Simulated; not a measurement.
# NaBH6N2: valence-band photoemission, part 4 of 4

What would valence photoemission of NaBH6N2 look like, and what sets its shape?

DFT, r2SCAN, plane-wave PAW, default files, scalar-relativistic (the session's first sound run).

So far. Step 3 (With PBEsol): At this level the gap is 4.17 eV on the path. Step 4 (With LDA): At this level the gap is 3.98 eV on the path.

### Step 6. Other settings: hamiltonian.dispersion = "d3bjatm"

This step: DFT, r2SCAN, plane-wave PAW, default files, scalar-relativistic; changed: hamiltonian.dispersion = "d3bjatm".

Some settings are changed to see whether the read-outs move.

Input file input.yaml:

```yaml
crystal:
  lattice:
    - [4.97456, 0.0, 0.0]
    - [0.0, 7.9607, 0.0]
    - [-4.3569432416, 0.0, 9.2730450743]
  atoms:
    - { symbol: Na, position: [0.6343, 0.59068, 0.82615] }
    - { symbol: Na, position: [0.3657, 0.09068, 0.67385] }
    - { symbol: Na, position: [0.3657, 0.40932, 0.17385] }
    - { symbol: Na, position: [0.6343, 0.90932, 0.32615] }
    - { symbol: "N", position: [0.2004, 0.9066, 0.8104] }
    - { symbol: "N", position: [0.7996, 0.4066, 0.6896] }
    - { symbol: "N", position: [0.7996, 0.0934, 0.1896] }
    - { symbol: "N", position: [0.2004, 0.5934, 0.3104] }
    - { symbol: "N", position: [0.42721, 0.80537, 0.92211] }
    - { symbol: "N", position: [0.57279, 0.30537, 0.57789] }
    - { symbol: "N", position: [0.57279, 0.19463, 0.07789] }
    - { symbol: "N", position: [0.42721, 0.69463, 0.42211] }
    - { symbol: B, position: [0.3295, 0.7408, 0.03695] }
    - { symbol: B, position: [0.6705, 0.2408, 0.46305] }
    - { symbol: B, position: [0.6705, 0.2592, 0.96305] }
    - { symbol: B, position: [0.3295, 0.7592, 0.53695] }
    - { symbol: H, position: [0.0614, 0.9564, 0.8521] }
    - { symbol: H, position: [0.9386, 0.4564, 0.6479] }
    - { symbol: H, position: [0.9386, 0.0436, 0.1479] }
    - { symbol: H, position: [0.0614, 0.5436, 0.3521] }
    - { symbol: H, position: [0.1314, 0.6342, 0.9836] }
    - { symbol: H, position: [0.8686, 0.1342, 0.5164] }
    - { symbol: H, position: [0.8686, 0.3658, 0.0164] }
    - { symbol: H, position: [0.1314, 0.8658, 0.4836] }
    - { symbol: H, position: [0.0699, 0.826, 0.73014] }
    - { symbol: H, position: [0.9301, 0.326, 0.76986] }
    - { symbol: H, position: [0.9301, 0.174, 0.26986] }
    - { symbol: H, position: [0.0699, 0.674, 0.23014] }
    - { symbol: H, position: [0.6073, 0.88349, 0.96728] }
    - { symbol: H, position: [0.3927, 0.38349, 0.53272] }
    - { symbol: H, position: [0.3927, 0.11651, 0.03272] }
    - { symbol: H, position: [0.6073, 0.61651, 0.46728] }
    - { symbol: H, position: [0.5446, 0.6762, 0.13717] }
    - { symbol: H, position: [0.4554, 0.1762, 0.36283] }
    - { symbol: H, position: [0.4554, 0.3238, 0.86283] }
    - { symbol: H, position: [0.5446, 0.8238, 0.63717] }
    - { symbol: H, position: [0.227, 0.8558, 0.0866] }
    - { symbol: H, position: [0.773, 0.3558, 0.4134] }
    - { symbol: H, position: [0.773, 0.1442, 0.9134] }
    - { symbol: H, position: [0.227, 0.6442, 0.5866] }
kpoints:
  mp_grid: { grid: [4, 4, 2] }
scf:
  occupations: { method: fermi_dirac, width: 0.02 }
  n_extra_bands: 40
hamiltonian:
  xc: r2scan
  pseudopotentials: { kind: paw }
  dispersion: d3bjatm
output:
  forces: true
  stress: true
  dos:
    projected:
      site_lists:
        Na: [0, 1, 2, 3]
        "N": [4, 5, 6, 7, 8, 9, 10, 11]
        B: [12, 13, 14, 15]
        H: [16, 17, 18, 19, 20, 21, 22, 23, 24, 25, 26, 27, 28, 29, 30, 31, 32, 33, 34, 35, 36, 37, 38, 39]
    de: 0.05
    e_range: [-30, 12]
    nscf_kmesh: { grid: [8, 4, 4] }
```

Run with:

```bash
dft run input.yaml --threads 4 --pin off --max-ram 8192MiB --backend cpu --events-out ev --progress --plain --runs-dir out
```

Numbers of over 12 decimals in the logs are rounded to 6 here.

Log:

```text
[...]
Crystal: 40 atoms, lattice volume = 367.222 Å³
Basis set: ecut = 500 eV, 9299 PW (Γ), exchange–correlation on 160×240×300 points (64 copies of the dense FFT grid, shifted against one another)
Bands: 96, of which v1, the nominal top of the filled ones, is band 56 counted from 1 (55 counted from 0)
Symmetry: 4 space group operations
[...]
k-points: 18 of 32
[...]
SCF iter   1: F=—  HF=-10053.944841 eV  |F-HF|=—  |Δ(HF+E_count)|=         —  Δρ=7.54e-3  dr2=1.52e-1  dr2_τ=1.93e0  ethr=1.77e-3  ⟨swp⟩=6.0  Hψ=7877  notcnv=0  defer=218
[...]
SCF iter   8: F=-10053.510993 eV  HF=-10053.510993 eV  |F-HF|=1.79e-8  |Δ(HF+E_count)|=   2.31e-7  Δρ=2.73e-6  dr2=2.32e-8  dr2_τ=2.58e-9  ethr=8.93e-11  ⟨swp⟩=15.3  Hψ=11311  notcnv=0
SCF 1 converged in 8 iterations: F = -10053.510993 eV  dr2 = 2.32e-8
[...]
SCF converged after 8 iterations
Free energy (F): -10053.510993 eV
[...]
Internal energy: -10053.510993 eV  (E = F + TS)
E sigma→0 (E₀):  -10053.510993 eV
Fermi energy:    2.649452 eV
[...]
--- Forces (eV/Å), atoms counted from 1 ---
  atom   1  Na    -0.05385936     0.02313086     0.00375342
  atom   2  Na     0.05385936     0.02313086    -0.00375342
  atom   3  Na     0.05385936    -0.02313086    -0.00375342
  atom   4  Na    -0.05385936    -0.02313086     0.00375342
  atom   5  N     -0.41996494    -0.18507266     0.02344371
  atom   6  N      0.41996494    -0.18507266    -0.02344371
  atom   7  N      0.41996494     0.18507266    -0.02344371
  atom   8  N     -0.41996494     0.18507266     0.02344371
  atom   9  N      0.07115366     0.28416095     0.08714191
  atom  10  N     -0.07115366     0.28416095    -0.08714191
  atom  11  N     -0.07115366    -0.28416095    -0.08714191
  atom  12  N      0.07115366    -0.28416095     0.08714191
  atom  13  B      0.02040976     0.04286542    -0.05449607
  atom  14  B     -0.02040976     0.04286542     0.05449607
  atom  15  B     -0.02040976    -0.04286542     0.05449607
  atom  16  B      0.02040976    -0.04286542    -0.05449607
  atom  17  H      0.33212453    -0.21485073    -0.14975074
  atom  18  H     -0.33212453    -0.21485073     0.14975074
  atom  19  H     -0.33212453     0.21485073     0.14975074
  atom  20  H      0.33212453     0.21485073    -0.14975074
  atom  21  H      0.08140245     0.02789957     0.06533636
  atom  22  H     -0.08140245     0.02789957    -0.06533636
  atom  23  H     -0.08140245    -0.02789957    -0.06533636
  atom  24  H      0.08140245    -0.02789957     0.06533636
  atom  25  H      0.09754339     0.20298957     0.35155354
  atom  26  H     -0.09754339     0.20298957    -0.35155354
  atom  27  H     -0.09754339    -0.20298957    -0.35155354
  atom  28  H      0.09754339    -0.20298957     0.35155354
  atom  29  H     -0.29836590    -0.18801851    -0.16859835
  atom  30  H      0.29836590    -0.18801851     0.16859835
  atom  31  H      0.29836590     0.18801851     0.16859835
  atom  32  H     -0.29836590     0.18801851    -0.16859835
  atom  33  H     -0.00726954     0.04724303    -0.05049786
  atom  34  H      0.00726954     0.04724303     0.05049786
  atom  35  H      0.00726954    -0.04724303     0.05049786
  atom  36  H     -0.00726954    -0.04724303    -0.05049786
  atom  37  H      0.06145945    -0.08276803    -0.02249908
  atom  38  H     -0.06145945    -0.08276803     0.02249908
  atom  39  H     -0.06145945     0.08276803     0.02249908
  atom  40  H      0.06145945     0.08276803    -0.02249908
  max |Σ_I F_I| component: 1.39e-17 eV/Å
--- Stress (GPa, compression-positive) ---
       -1.930504      -0.000000      -0.354228
       -0.000000      -1.914441       0.000000
       -0.354225       0.000000      -2.466896
  P = ⅓ Tr σ = -2.1039 GPa (-21.039 kbar)
--- Band table (eV; the first three rows and the last of 18) ---
  k-point 0: bands = [... 52 lower, -0.1769, -0.1761, 0.0925, 0.2753, 5.1316, 5.6688, 5.6722, 5.9267, ... 36 higher]
  k-point 1: bands = [... 52 lower, -0.2046, -0.2046, 0.1836, 0.1836, 5.2647, 5.2647, 6.2811, 6.2811, ... 36 higher]
  k-point 2: bands = [... 52 lower, -0.1864, -0.1782, 0.1292, 0.2590, 5.2691, 5.6995, 5.7714, 5.8157, ... 36 higher]
  k-point 17: bands = [... 52 lower, -0.1759, -0.1759, 0.0335, 0.0335, 5.7078, 5.7078, 6.1365, 6.1365, ... 36 higher]
```

Wall time 48 s (4 threads of Intel Xeon at 2.60GHz (Ice Lake), shared host); peak memory 2.4 GiB.

This step gave:

- free energy: -10053.5110 eV
- pressure: -2.104 GPa

The DOS has structure finer than the step of the table below, so its rows give means over 2 eV, whole bins alone (the curve runs from -24.2 to 12.4 eV). Peaks (eV: height): total -22.7: 160, -19.1: 40, -13.9: 70.8, -6.1: 37.8; N 2p -7.3: 20.3, -6.1: 28.0, -1.0: 15.0, -0.5: 21.5; H 1s -13.9: 16.8, -7.3: 8.32, -2.7: 9.01, -0.5: 8.25; B 2p -3.0: 7.23, -2.7: 8.86, -2.3: 5.71, -2.1: 6.65; B 2s -13.9: 2.47, -8.1: 4.03, -7.9: 5.21, -7.3: 1.34.

* holds the states left over by the projection beside any projected weight of its own. DOS against E, zero at the valence-band maximum; means over each step; 7 of 9 lines; values in states/eV/cell:

| E (eV) | total | N 2p | H 1s | B 2p | B 2s | N 2s | Na 3s |
| --- | --- | --- | --- | --- | --- | --- | --- |
| -22 | 12.0 | 0.00953 | 0.0135 | 0.00644 | 8.7e-4 | 0.0117 | 8.2e-4 |
| -20 | 3.90 | 0.345 | 0.721 | 0.137 | 0.0642 | 2.56 | 0.0366 |
| -18 | 0.0960 | 0.00857 | 0.0174 | 0.00319 | 0.00154 | 0.0637 | 6.0e-4 |
| -16 | 0 | 0 | 0 | 0 | 0 | 0 | 0 |
| -14 | 4.00 | 0.690 | 0.951 | 0.137 | 0.138 | 2.02 | 0.0129 |
| -12 | 0 | 0 | 0 | 0 | 0 | 0 | 0 |
| -10 | 0 | 0 | 0 | 0 | 0 | 0 | 0 |
| -8 | 6.71 | 3.34 | 2.04 | 0.0881 | 1.05 | 0.0498 | 0.0524 |
| -6 | 5.38 | 3.81 | 1.20 | 0.225 | 0.0463 | 0.0189 | 0.0173 |
| -4 | 4.51 | 1.66 | 1.27 | 1.08 | 0.214 | 0.212 | 0.0525 |
| -2 | 9.86 | 2.90 | 3.41 | 3.12 | 0.0270 | 0.209 | 0.123 |
| 0 | 5.54 | 3.65 | 1.11 | 0.377 | 0.00799 | 0.228 | 0.0924 |
| 2 | 0 | 0 | 0 | 0 | 0 | 0 | 0 |
| 4 | 0.427 | 0.0343 | 0.0857 | 0.0458 | 0.0362 | 0.0640 | 0.120 |
| 6 | 7.51 | 0.763 | 1.89 | 0.835 | 0.232 | 0.841 | 1.18 |
| 8 | 9.56 | 1.20 | 2.06 | 1.04 | 0.206 | 0.339 | 1.02 |
| 10 | 11.1 | 2.11 | 2.21 | 1.12 | 0.209 | 0.427 | 0.453 |

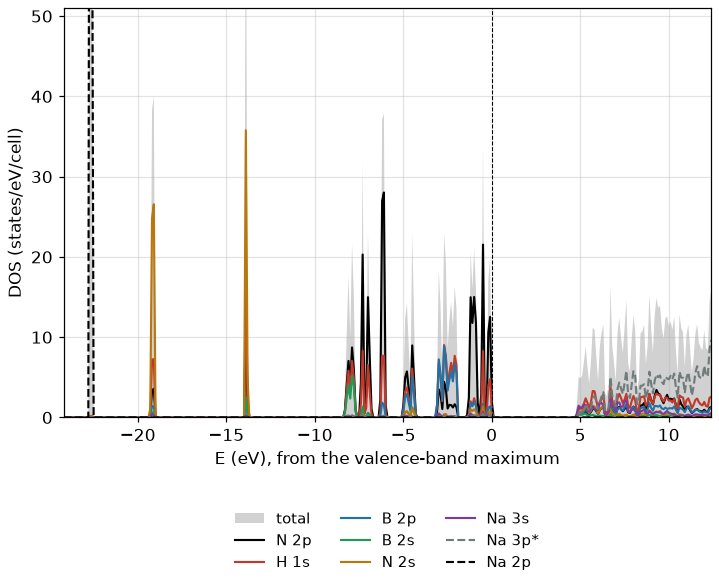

DOS against E. The peaks of deep states run off the scale.

The gap on the k-mesh moves by 0.00 eV at most against the base run, as it must, since a dispersion term adds to energy and forces alone.

### Step 7. Results

```yaml
least_gap_on_the_mesh_and_the_path: 4.74 eV
strongest_listed_peak_within_13_ev_of_the_zero_at_1486p7_ev: 1.0 eV binding, mostly N 2s
strongest_listed_peak_within_13_ev_of_the_zero_at_21p2_ev: 1.0 eV binding, mostly N 2p
r2scan_78_s_on_4_threads: gap 4.74 eV, highest Al Kα peak within 13 eV at 1.0 eV (N 2s)
pbesol_44_s_on_4_threads: gap 4.12 eV, highest Al Kα peak within 13 eV at 1.1 eV (N 2s)
lda_44_s_on_4_threads: gap 3.93 eV, highest Al Kα peak within 13 eV at 1.0 eV (N 2s)
coarse_dos_26_s_on_4_threads: gap 4.74 eV on a coarse mesh, an upper bound, highest Al Kα peak within 13 eV at 1.1 eV (N 2s)
other_settings_48_s_on_4_threads: gap 4.74 eV, highest Al Kα peak within 13 eV at 8.0 eV (B 2s)
```

What this shows: NaBH6N2 is an insulator or semiconductor at the base level (gap 4.74 eV), and its valence spectrum changes with photon energy as the shells' cross sections do. At 21.2 eV the valence spectrum has its highest listed peaks within 10.8 eV at 1.0 eV (N 2p), 2.6 eV (mixed, H 1s leading), 4.6 eV (N 2p), 6.2 eV (N 2p) and 7.2 eV (N 2p). At 1486.7 eV the valence spectrum has its highest listed peaks within 13 eV at 1.0 eV (N 2s), 2.6 eV (mixed, N 2s leading), 4.6 eV (N 2s), 6.2 eV (N 2p) and 7.9 eV (B 2s), and the deeper Na 2p line at 22.7 eV is higher still (without the spin–orbit splitting that a measurement shows). The shell named is the one with most of the intensity, cross sections included, not always the one with most states there. In the main run, from 1486.7 eV towards hard X-rays the N 2s share grows by 29 points, as its cross section falls more slowly with photon energy than those of the shells it gains on. With PBEsol, the gap on the path moves from 4.77 to 4.17 eV. With LDA, the gap on the path moves from 4.77 to 3.98 eV. With coarser mesh for the DOS, the gap stays within 0.02 eV. At 21.2 eV the area is led by N 2p (65 %), at 8047.8 eV by N 2s (63 %), a shell that the model's window at 21.2 eV leaves out. These are Kohn–Sham levels; self-energy shifts and satellites are missing. Each run has its own recipe for the spectra (widths, photon energies, in some runs the light), so peak heights and places can differ between runs for that reason too. Semilocal Kohn–Sham gaps are too small as a rule.

[Logs are printed without paths, hosts, clocks, repeated set-up lines and the standing remarks that a program may print on its own settings, such as how far it seeks lower states.]

[Hosts, paths, dates, database ids (printed as entryN), source tags and the programs' standing remarks are cut or masked in the printed files.]

[Maps of the electrostatic potential energy from the program leave out the sawtooth potential of an applied field or a dipole correction, so their vacuum need not be flat; work functions include it.]

[Peak lists hold at most the 14 tallest peaks of each spectrum; further lines can be left out.]
